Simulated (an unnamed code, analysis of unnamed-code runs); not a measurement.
**Formation energy and levels of the self-interstitial S_i (8-fold void) in MgS (Fm-3m)**

Aim: at which Fermi levels does S_i (8-fold void) in MgS (Fm-3m) change its charge? The model is a cell of 54 host atoms with 1 S put in.

Calculated with the unnamed code; place-levels on PBEsol runs: charge-transition levels and formation energies with image-charge correction and potential alignment at the atomic sites.

### Step 1. The structure

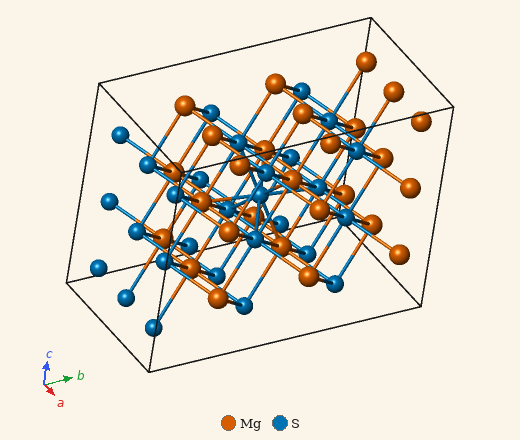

The cell as given, slightly off an axis (magnesium orange, sulfur blue). Bonds to atoms that aren't drawn are left out.

The cell holds 55 atoms: 27 Mg and 28 S. Its edges and angles: a = 10.992 Å, b = 10.992 Å, c = 10.992 Å, α = 60.0°, β = 60.0°, γ = 60.0°. It derives from MgS (space group Fm-3m). Nearest the centre at fractional (0.250, 0.250, 0.917): S55 at 0.00 Å, Mg25 at 2.24 Å, S2 at 2.24 Å, S12 at 2.24 Å, Mg19 at 2.24 Å, Mg7 at 2.24 Å, S24 at 2.24 Å, Mg29 at 2.24 Å.

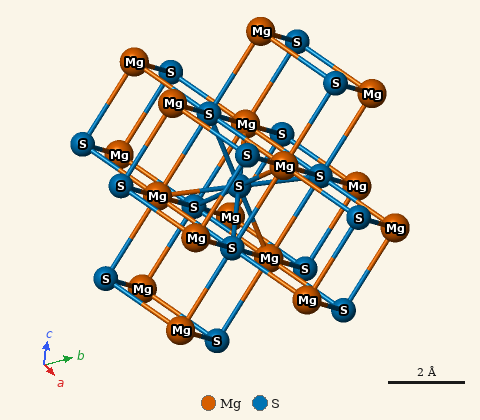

The atoms within 5 Å of the centre.

Structure file:

```xyz
55
Lattice="0.0000 7.7729 7.7729 7.7729 0.0000 7.7729 7.7729 7.7729 0.0000" Properties=species:S:1:pos:R:3 pbc="T T T"
Mg    0.0000    0.0000    0.0000
S     2.5910    2.5910    2.5910
Mg    2.5910    2.5910    0.0000
S     5.1819    5.1819    2.5910
Mg    5.1819    5.1819    0.0000
S     7.7729    7.7729    2.5910
Mg    2.5910    0.0000    2.5910
S     5.1819    2.5910    5.1819
Mg    5.1819    2.5910    2.5910
S     7.7729    5.1819    5.1819
Mg    7.7729    5.1819    2.5910
S    10.3638    7.7729    5.1819
Mg    5.1819    0.0000    5.1819
S     7.7729    2.5910    7.7729
Mg    7.7729    2.5910    5.1819
S    10.3638    5.1819    7.7729
Mg   10.3638    5.1819    5.1819
S    12.9548    7.7729    7.7729
Mg    0.0000    2.5910    2.5910
S     2.5910    5.1819    5.1819
Mg    2.5910    5.1819    2.5910
S     5.1819    7.7729    5.1819
Mg    5.1819    7.7729    2.5910
S     7.7729   10.3638    5.1819
Mg    2.5910    2.5910    5.1819
S     5.1819    5.1819    7.7729
Mg    5.1819    5.1819    5.1819
S     7.7729    7.7729    7.7729
Mg    7.7729    7.7729    5.1819
S    10.3638   10.3638    7.7729
Mg    5.1819    2.5910    7.7729
S     7.7729    5.1819   10.3638
Mg    7.7729    5.1819    7.7729
S    10.3638    7.7729   10.3638
Mg   10.3638    7.7729    7.7729
S    12.9548   10.3638   10.3638
Mg    0.0000    5.1819    5.1819
S     2.5910    7.7729    7.7729
Mg    2.5910    7.7729    5.1819
S     5.1819   10.3638    7.7729
Mg    5.1819   10.3638    5.1819
S     7.7729   12.9548    7.7729
Mg    2.5910    5.1819    7.7729
S     5.1819    7.7729   10.3638
Mg    5.1819    7.7729    7.7729
S     7.7729   10.3638   10.3638
Mg    7.7729   10.3638    7.7729
S    10.3638   12.9548   10.3638
Mg    5.1819    5.1819   10.3638
S     7.7729    7.7729   12.9548
Mg    7.7729    7.7729   10.3638
S    10.3638   10.3638   12.9548
Mg   10.3638   10.3638   10.3638
S    12.9548   12.9548   12.9548
S     9.0683    9.0683    3.8864
```

Screening for the image-charge correction: ε∞ = 5.53, ε0 = 14.81, from a response run on this crystal (DFPT, PBEsol) at that run's own cell.

The cell's shortest repeat is 11.0 Å.

### Step 2. Charge states

A transition level is the Fermi level at which two charge states cost the same, so each charge needs its own total energy, at its own relaxed structure.

Each atom starts 0.05 Å or so off its site in a random direction: a symmetric start keeps its symmetry, and would miss off-centre moves and Jahn–Teller distortions. Forces are taken at the zone centre alone. The cell holds 2 electrons more than the neutral one, with a uniform background that keeps it neutral on the whole.

The sampling was tested on the host first: at the k-points planned (1x1x1 Gamma-centred) its energy lies 0.124 eV an atom from the dense-mesh value, so the final energies take a denser sampling.

One state's input; the others differ in charge, spin, start and seed, and in occupations where the table says so.

qm2.relax_smeared/input.yaml

```yaml
crystal:
  lattice:
    - [0.0, 2.59095128, 2.59095128]
    - [2.59095128, 0.0, 2.59095128]
    - [2.59095128, 2.59095128, 0.0]
  atoms:
    - { symbol: Mg, position: [0.0, 0.0, 0.0] }
    - { symbol: S, position: [0.5, 0.5, 0.5] }
  supercell: [3, 3, 3]
  defects: [{ interstitial: { symbol: S, position: [0.25, 0.25, 0.916667] } }]
total_charge: -2
basis:
  ecutwfc: 420
  xc_grid: 2
hamiltonian:
  xc: pbesol
kpoints:
  mp_grid: { grid: [1, 1, 1] }
scf:
  occupations: { method: fermi_dirac, width: 0.01 }
  max_iter: 80
output:
  forces: true
  charged_corrections: { epsilon: 5.53, static_epsilon: 14.81 }
relax:
  f_tol: 0.01
  max_steps: 80
  random_displacement: { amplitude: 0.05, seed: 8958 }
checkpoint:
  write: "../qm2.relax_smeared.run"
  compress: false
  write_wavefunctions: true
  write_every: 100000
```

Command:

```bash
$ dft run input.yaml --threads 4 --pin off --max-ram 7536MiB --backend cpu --events-out ev --progress --plain --runs-dir out
```

The relaxed structure is kept and the sampling changed to a 2×2×2 shifted mesh.

The run of this state that the levels use, under PBEsol:

qm2.point/input.yaml

```yaml
crystal:
  checkpoint: "../qm2.relax_smeared.run"
  host: checkpoint
total_charge: -2
basis:
  ecutwfc: 420
  xc_grid: 2
hamiltonian:
  xc: pbesol
kpoints:
  mp_grid: { grid: [2, 2, 2], shift: [0.5, 0.5, 0.5] }
scf:
  occupations: { method: fermi_dirac, width: 0.01 }
  max_iter: 80
output:
  forces: true
  eigenvalues: true
  charged_corrections:
    epsilon: 5.53
    static_epsilon: 14.81
    defect_position: [0.25, 0.25, 0.916667]
  eigenstates: { localisation: true }
  populations: true
  band_densities: [{ bands: [v1, v1] }, { bands: [c1, c1] }]
  write_density: true
  write_potential: true
  volumetric_format: npy
checkpoint:
  read: "../qm2.relax_smeared.run"
  write: "../qm2.point.run"
  compress: false
  write_wavefunctions: false
  write_every: 100000
```

Relaxations under PBEsol at the zone centre alone; times on 4 threads of Arm Neoverse N1, shared host:

| charge | moment (μB) | occupations | outcome | steps | largest displacement against the far atoms (Å) | time |
| --- | --- | --- | --- | --- | --- | --- |
| −2 | 0 | fermi-dirac | converged | 6 | 0.49 | 48 s |
| −1 | 1 | fermi-dirac | converged | 11 | 1.11 | 3.1 min |

Single points under PBEsol at a 2×2×2 shifted mesh; times on 4 threads of Arm Neoverse N1, shared host:

| charge | moment (μB) | occupations | outcome | time |
| --- | --- | --- | --- | --- |
| −2 | 0 | fermi-dirac | converged | 2.3 min |
| −1 | 1 | fermi-dirac | converged | 3.7 min |

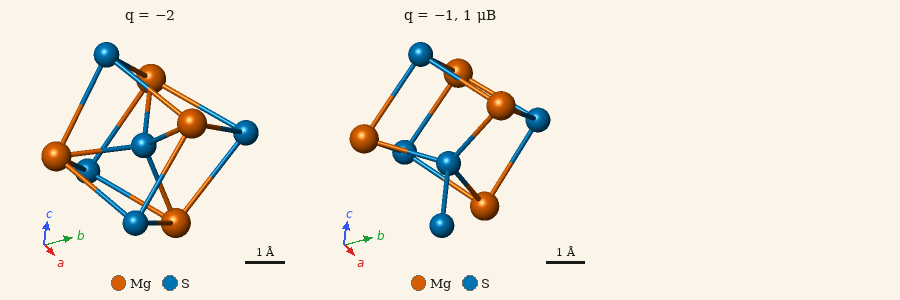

The structures near the centre after relaxation with PBEsol, by charge.

Distances (Å) from S55 to the nearest atoms after relaxation with PBEsol:

| charge | moment (μB) | 1. | 2. | 3. | 4. | 5. | 6. |
| --- | --- | --- | --- | --- | --- | --- | --- |
| −2 | 0 | Mg 2.34 | Mg 2.34 | Mg 2.34 | Mg 2.34 | S 2.73 | S 2.73 |
| −1 | 1 | S 2.24 | Mg 2.33 | Mg 2.33 | Mg 2.33 | S 2.97 | S 2.97 |

### Step 3. place-levels, PBEsol

A charged cell interacts with its images and the background, and its potential has another zero than the host's. place-levels removes the first by a point-charge model, screened by the static dielectric constant since the ions have relaxed around the charge, and the second by comparing potentials at atoms far from the defect.

The host is a run of the defect-free crystal in the same cutoffs, grids and k-points, so that basis and sampling errors cancel in part in the differences. The host is run in a cell of 2 atoms on a matching mesh. Its band edges are searched through the zone by a band path, so the gap is smaller than, or equal to, that on the mesh. Chemical potentials are energies per atom of S (S12 rings, Pnnm, not the stable S8 form), run with the same functional and cutoff.

levels.point.yaml

```yaml
host:
  run: host.point.run
states: [qm2.point.run, qm1_M1.point.run]
geometry_from:
  qm2.point.run: qm2.relax_smeared.run
  qm1_M1.point.run: qm1_M1.relax_smeared.run
chemical_potentials:
  S:
    energy: -884.879081
    dataset: "<sha256 of the dataset>"
epsilon: 5.53
static_epsilon: 14.81
vertical:
  - { from: qm2.point.run, to: qm2.point_neutral.run }
  - { from: qm1_M1.point.run, to: qm1_M1.point_neutral.run }
```

Command:

```bash
$ dft place-levels levels.point.yaml -- --threads 4 --pin off --max-ram 7536MiB
```

Numbers of over 12 decimals in the logs are rounded to 6 here.

Output:

```text
[... repeated set-up lines and file paths are left out, and long positions are rounded to six places ...]
(-1/-2) 3.190 eV above the valence edge, in the conduction band
formation energy of charge -1: +6.129 eV with the Fermi level at the valence edge
formation energy of charge -2: +9.319 eV with the Fermi level at the valence edge
vertical -2 to 0: no energy, since no alignment is typed
  the change from vertical[0].from (qm2.point.run) to vertical[0].to (qm2.point_neutral.run): by its potential at epsilon 5.53 it stands at 0.187 0.187 0.853, with an rms radius of about 2.2 Å (1.3 1.2 1.3 Å across the planes of the cell's vectors); [...]
vertical -1 to 0: no energy, since no alignment is typed
  the change from vertical[1].from (qm1_M1.point.run) to vertical[1].to (qm1_M1.point_neutral.run): by its potential at epsilon 5.53 it stands at 0.496 0.168 0.835, with an rms radius of about 3.0 Å (2.7 1.0 1.0 Å across the planes of the cell's vectors); [...]
  edges by pbesol, gap 2.727 eV; the host is sampled to repeats of 21.98 Å
  the defect's cells are sampled to repeats of 21.98 Å, like sampling
  charge -1: -76470.0553 eV with its correction of -0.062 eV, at epsilon 14.81, aligned at sites: +0.2055 eV, mean over 22 atomic sites at or beyond 5.50 Å from the defect at [0.2500, 0.2500, 0.9167], with +0.000000 for the charge's moments and without [...]
  states[1] (qm1_M1.point.run): levels filled in part (TS 0.003 eV): its energy is of no whole electron's
  charge -2: -76460.3872 eV with its correction of +0.319 eV, at epsilon 14.81, aligned at sites: +0.1274 eV, mean over 22 atomic sites at or beyond 5.50 Å from the defect at [0.2500, 0.2500, 0.9167], with +0.000000 for the charge's moments and without [...]
  of states[1] (qm1_M1.point.run): it parts from the run at its places by a charge that spreads by about 2.7 Å along one vector (1.6 Å or more is wide), by its potential at epsilon 5.53, taken for that of held ions (one typed too small widens it), where the [...]
  of states[0] (qm2.point.run): it parts from the run that its charge is read beside by 2 carriers, of which the mean alone is read, by its potential at epsilon 5.53, taken for that of held ions (one typed too small widens it): that is narrow, but one of them [...]
  of vertical[0].from (qm2.point.run): its displacements don't fall off away from the defect: farther atoms stand 0.026 Å off the host's places. [...]
  vertical[0].to (qm2.point_neutral.run): levels filled in part (TS 0.019 eV): its energy is of no whole electron's
  of vertical[0].to (qm2.point_neutral.run): its displacements don't fall off away from the defect: farther atoms stand 0.026 Å off the host's places. [...]
  vertical[1].from (qm1_M1.point.run): levels filled in part (TS 0.003 eV): its energy is of no whole electron's
  of vertical[1].from (qm1_M1.point.run): its displacements don't fall off away from the defect: farther atoms stand 0.058 Å off the host's places. [...]
  of vertical[1].to (qm1_M1.point_neutral.run): its displacements don't fall off away from the defect: farther atoms stand 0.058 Å off the host's places. [...]
```

It took 0.45 s on 4 threads of Arm Neoverse N1, shared host.

Levels between the charges placed, in eV above the valence top:

|  | gap (eV) | (−1/−2) |
| --- | --- | --- |
| PBEsol | 2.73 | 3.19 |

Corrections by state:

| charge | moment (μB) | image terms and alignment (eV) | band filling (eV) | ε used | over the lowest of its charge, as the program ranks them, band filling apart (eV) |
| --- | --- | --- | --- | --- | --- |
| −1 | 1.0 | -0.062 | - | 14.81 | 0.000 |
| −2 | 0.0 | 0.319 | - | 14.81 | 0.000 |

The charged structures listed were also run neutral, and place-levels reads from each pair, by the potential or the spins, how wide the charge is by which they differ; that can be the carrier of either run.

| charge | rms radius (Å) | spread where it is widest against the cell (Å) | wide from (Å) | reading |
| --- | --- | --- | --- | --- |
| −1 | 3.0 | 2.71 | 1.55 | wide |
| −2 | 2.2 | 1.25 | 1.55 | narrow |

The neutral runs of these pairs need not share the spin of the lowest neutral state, and very wide values only mean spread over the cell.

From the program's caveats on the states, each cut to its opening words:

- charge −1 (1 μB): it parts from the run at its places by a charge that spreads by about 2.7 Å along one vector (1.6 Å or more is wide), by its potential at epsilon 5.53, taken [...]
- charge −1 (1 μB): its alignment with the host at atomic sites is doubtful: a part of the defect, S at [0.6204, 0.1262, 0.7931], stands 3.32 Å off the defect's place or the [...]
- charge −1 (1 μB): its alignment with the host at atomic sites is doubtful: the mean over the far sites moves by +0.1627 eV from their farther parts to their nearer, more than [...]
- charge −1 (1 μB): its displacements don't fall off away from the defect: farther atoms stand 0.058 Å off the host's places
- charge −2: it parts from the run that its charge is read beside by 2 carriers, of which the mean alone is read, by its potential at epsilon 5.53, taken for that of held [...]
- charge −2: its alignment with the host at atomic sites is doubtful: the mean over the far sites moves by +0.2482 eV from their farther parts to their nearer, more than [...]
- charge −2: its displacements don't fall off away from the defect: farther atoms stand 0.026 Å off the host's places

Chemical potentials of the elements' reference phases, run alike. Formation energy by charge state (elemental references; gap 2.73 eV):

| charge | at valence top (eV) | at conduction bottom (eV) | correction included (eV) |
| --- | --- | --- | --- |
| −1 | 6.13 | 3.40 | -0.06 |
| −2 | 9.32 | 3.87 | 0.32 |

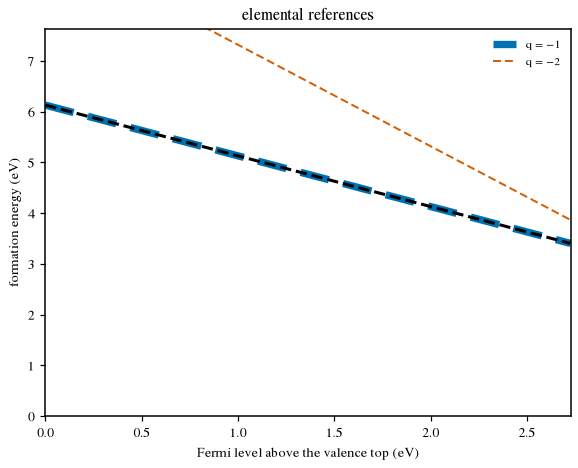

Formation energy against Fermi level; the thick line follows the lowest charge state.

### Step 4. Outcome

```
gap of the host                                                             : 2.73 eV (PBEsol)
level (minus 1/minus 2)                                                     : 3.19 eV above the valence top, past the conduction bottom
lowest of the charges placed, just above the valence top (0.02 eV)          : −1
lowest of the charges placed, just below the conduction bottom (0.02 eV)    : −1
lowest formation energy at mid-gap of the charges run, elemental references : 4.77 eV
```

Of the charges placed (−2 and −1), −1 is the lowest from 0.02 eV above the valence top to 0.02 eV below the conduction bottom, a gap of 2.73 eV. Charges above −1 were not placed, so these runs say nothing of levels that involve them. States placed: −1 at 1 μB; −2 at 0 μB. Other spin states or structures, where not listed, weren't placed. At charge −1 the atom put in ends up to 1.1 Å from its starting place, so the name tells the start alone and the levels can join different sites. The program doubts the alignment of potentials for at least one state, a sign that the cell is small. Limits: PBEsol makes the gap too small and tends to spread out bound carriers; force components of up to 0.15 eV/Å remain in a run at the final settings.

[Logs are printed without paths, hosts, clocks, repeated set-up lines and the standing remarks that a program may print on its own settings, such as how far it seeks lower states.]

[Hosts, paths, dates, database ids (printed as entryN), source tags and the programs' standing remarks are cut or masked in the printed files.]

[Where a table of states has a column of steps, it counts the stored structures, which are thinned; the runs took as many ionic steps or more.]

[A defect's name tells the site on which it was built; relaxed atoms can leave that site.]

[For some hosts the program warned that the k-mesh of the response run may be too coarse for force constants and the static dielectric constant; such warnings are not shown here.]
